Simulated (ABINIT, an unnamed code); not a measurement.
## Nd (Neodymium): heat capacity C_V against temperature, fitted and tested on a withheld row

This is not the structure that Nd takes at ambient pressure and room temperature; it is a model or a phase of other conditions.

System: Nd (Neodymium), 2 Nd in the cell, space group P6_3/mmc. Cell as run: a = 3.712, b = 3.712, c = 5.975 Å, angles 90.0, 90.0, 120.0°, 2 atoms.

Method: DFT PBE, scalar-relativistic, plane waves, PseudoDojo norm-conserving, 4f in core pseudopotentials (ABINIT 10.8.3). Settings shared by all rows: cutoff 22 Ha, 9×9×6 k-mesh, nonlocal form Legendre, Gaussian occupations, smearing width 0.01 Ha, 3×3×2 q-mesh, DOS mesh 14×14×8. The files freeze the 4f shell of Nd into the core, so its moment is left out. These are harmonic frequencies at zero temperature: anharmonic shifts and linewidths and thermal expansion are left out. Spin-orbit coupling is left out, which can matter for the heavy elements here. The 4f electrons are frozen in the core as for a trivalent ion, so their moments and any magnetic order are left out. Electron-phonon sums were run after this but are left out, since no second program bore their λ out within 30 %; a λ that a log prints is not taken as a result. The cutoff lies under the value recommended for these files.

Harmonic thermodynamic functions per atom, summed over the density of states scaled to three modes an atom; melting is ignored.

Results; the value marked ? is withheld:

```
temperature (K)  heat capacity C_V (J/mol-atom/K)
              0                              0.00
             50                             18.19
            100                             22.93
            200                             24.42
            300                                 ?
            400                             24.81
            500                             24.86
            600                             24.88
            700                             24.90
            800                             24.91
            900                             24.92
           1000                             24.92
```

**Question.** Fit the rows given and predict the heat capacity C_V at temperature = 300 K.

**Law.** At high temperature the harmonic heat capacity approaches 3R as C_V = 3R (1 − Θ²/20T² + b/T⁴), a parabola in 1/T², with Θ the second-moment Debye temperature. Only rows above 0.85 × 3R are used. In symbols, C_V = c0 + c1 w + c2 w², w = 10⁴/T², with heat capacity C_V in J/mol-atom/K.

**Fit.** Least squares on 9 rows gives c0 = 24.9427, c1 = -2.1181 and c2 = 0.10535.

```
temperature (K)         w  computed     fit  computed − fit
            100         1     22.93  22.930           0.000
            200      0.25     24.42  24.420           0.000
            400    0.0625     24.81  24.811          -0.001
            500      0.04     24.86  24.858           0.002
            600  0.027778     24.88  24.884          -0.004
            700  0.020408     24.90  24.900           0.000
            800  0.015625     24.91  24.910           0.000
            900  0.012346     24.92  24.917           0.003
           1000      0.01     24.92  24.922          -0.002
```

The intercept, 24.94, stands against 3R = 24.94 J/(mol K). From the linear term, Θ = √(−20 × 10⁴ c1 / c0) = 130 K.

**Prediction.** At temperature = 300 K, w = 0.11111, so the law predicts 24.709 J/mol-atom/K. The computed value is 24.71 J/mol-atom/K, within one unit of its last digit of the prediction. The row lies between fitted rows, so this is an interpolation. The miss is of the size of the rounding of the printed values.

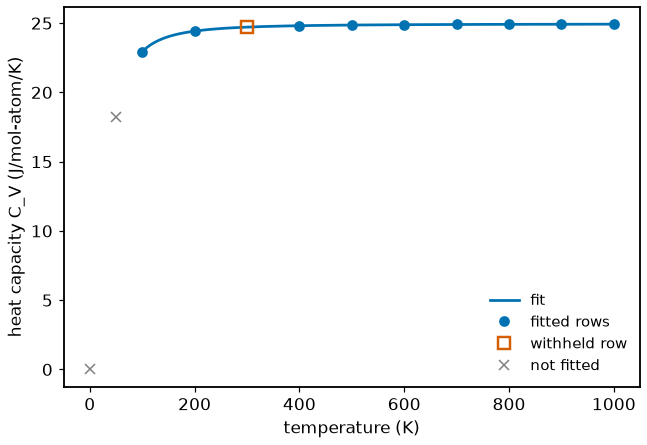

The rows, the fitted law and the withheld row.

Measured cost of this study's runs, whether or not they are used above (ABINIT, PBE, Nd, 2 atoms, k-mesh 9×9×6, cutoff 22 Ha), on shared hosts:

| run | q-mesh | hardware | wall time |
| --- | --- | --- | --- |
| single point | – | 4 MPI ranks of Arm Neoverse N1 | 28 s |
| phonons by linear response | 3×3×2 | 4 MPI ranks of Arm Neoverse N1 | 49 min |
| phonon density of states | 3×3×2 | 1 thread of Arm Neoverse N1 | 0.61 s |

Each time is that of one step. Some steps read the files of earlier runs, which need not all be listed here.

[Host names and launcher messages were left out of these logs when they were recorded.]

[Logs are printed without paths, hosts, clocks, repeated set-up lines and the standing remarks that a program may print on its own settings, such as how far it seeks lower states.]

[Hosts, paths, dates, database ids (printed as entryN), source tags and the programs' standing remarks are cut or masked in the printed files.]
